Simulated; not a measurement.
# The crystal structure of Cu₂HgGeSe₄

Cu₂HgGeSe₄ in the tetragonal space group I4̄2m, with a = 5.690 Å and c = 10.877 Å. This is the relaxed structure, by PBEsol with D3(BJ) dispersion.

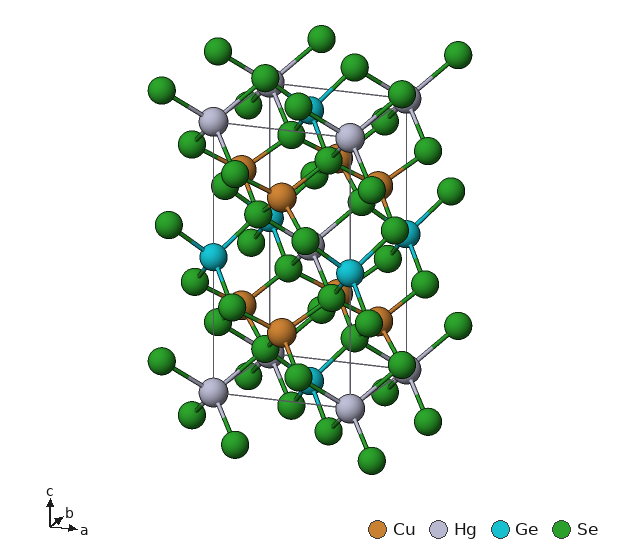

The frame is the conventional cell. Atoms beyond the cell are drawn where they complete the neighbours of those inside.

Around each Cu lie four Se, at the corners of a distorted tetrahedron, 2.35 Å away. Around each Hg lie four Se, at the corners of a regular tetrahedron, 2.63 Å away. Each Ge has four Se neighbours, 2.40 Å away, at the corners of a distorted tetrahedron. The CuSe₄ tetrahedra share corners with one another. No two HgSe₄ tetrahedra have an atom in common. Each Se is bound to two Cu, one Ge and one Hg. The bonds link all atoms into one three-dimensional net.

The conventional cell holds 2 formula units in 352.1 Å³, which makes a density of 6.76 g/cm³. The structure is taken as given: this run doesn't tell whether it is the form that the compound takes at room conditions.

The run (cell relaxation, PBEsol+D3(BJ), Cu2HgGeSe4, 8 atoms, k-mesh 8×8×8, cutoff 420 eV) took 3.1 min on 4 threads of Arm Neoverse V2, shared host.
